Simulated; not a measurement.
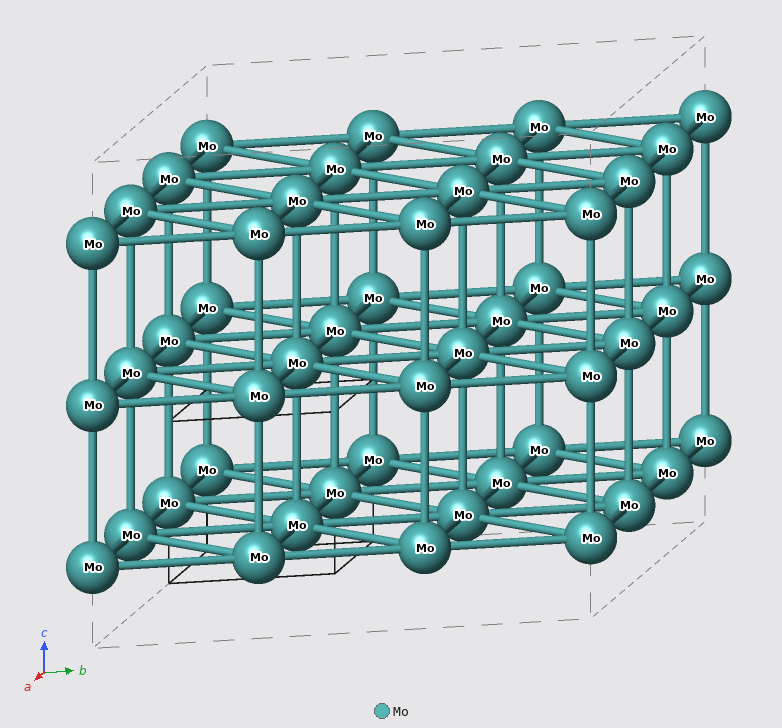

The crystal in a ball-and-stick representation, seen slightly off an axis. Solid lines give the simulation cell, repeated here 3×3×3 times.

Input
```yaml
crystal:
  lattice:
    - [2.6534450853, 0.0, 0.0]
    - [-1.3267225426, 2.2979508514, 0.0]
    - [0.0, 0.0, 2.5168529895]
  atoms:
    - { symbol: Mo, position: [0.0, 0.0, 0.5] }
basis:
  ecutwfc: 500
kpoints:
  mp_grid: { grid: [18, 18, 18] }
hamiltonian:
  xc: r2scan
scf:
  occupations: { method: gaussian, width: 0.15 }
output:
  forces: true
  stress: true
  eigenvalues: true
```
Run as:
```sh
dft run input.yaml --threads 1 --pin off --max-ram 2560MiB --backend cpu --events-out ev --progress --plain --runs-dir out
```

Results below were computed with DFT r2SCAN, scalar-relativistic, plane waves, PAW; the settings were a 500 eV plane-wave basis, an 18×18×18 grid in reciprocal space, Gaussian smearing of 0.15 eV, no spin polarisation.

**What is the band gap, if any?**

A metal: bands cross the Fermi level.

**Which way would the volume go on relaxing?**

The computed pressure is 20.5 GPa (compressed: it would expand). The stress isn't hydrostatic: its largest component is 25.0 GPa.

Provenance: a structure listed in the Materials Project. The cell was then strained or its atoms displaced on purpose. A calculation with the program used it as input.

At this level of theory the cell isn't at rest (compressed, at 20 GPa), so its distances can differ from those at equilibrium, the more so the softer the solid.

Run time: the r2SCAN single point behind this took 8.5 s of wall time on one thread of AMD EPYC 7R43 (Zen 3), with a peak memory of 0.44 GiB. The host was shared, so the time is rough. The program was a development build.
